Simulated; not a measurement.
# Relaxation around Ba on the Li site in BaLiF₃

Ba on the Li site in BaLiF₃, a crystal with space group Pm3̄m: charge state +1, in a supercell of 80 atoms. The atoms were relaxed with PBEsol.

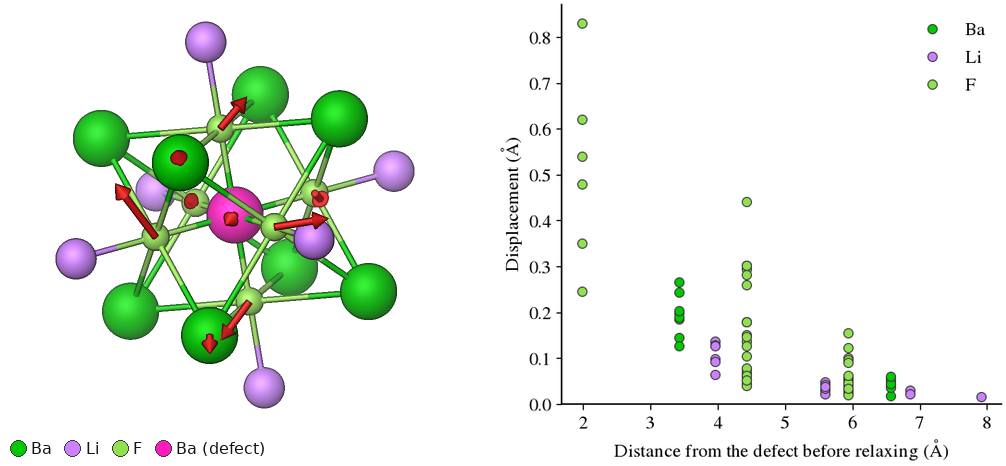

Left: the surroundings of the defect before relaxing, with arrows 2 times as long as the displacements. Right: how far each other atom moves.

The nearest neighbours of the Ba atom are six F. Their distance from it grows from 1.98 to 2.35 Å on average. They don't all do so alike: afterwards they lie between 2.31 and 2.41 Å away. Most of their motion is sideways. Ba itself leaves the site's centre by 0.24 Å. The largest displacement of another atom is 0.83 Å; beyond 5.6 Å, half the shortest distance between a defect and its periodic image, no atom moves by more than 0.16 Å.

The run (relaxation of atoms, PBEsol, Ba17Li15F48, 80 atoms, charge +1, k-mesh 1×1×1, cutoff 420 eV) took 2.7 min on 4 threads of Arm Neoverse V2, shared host.
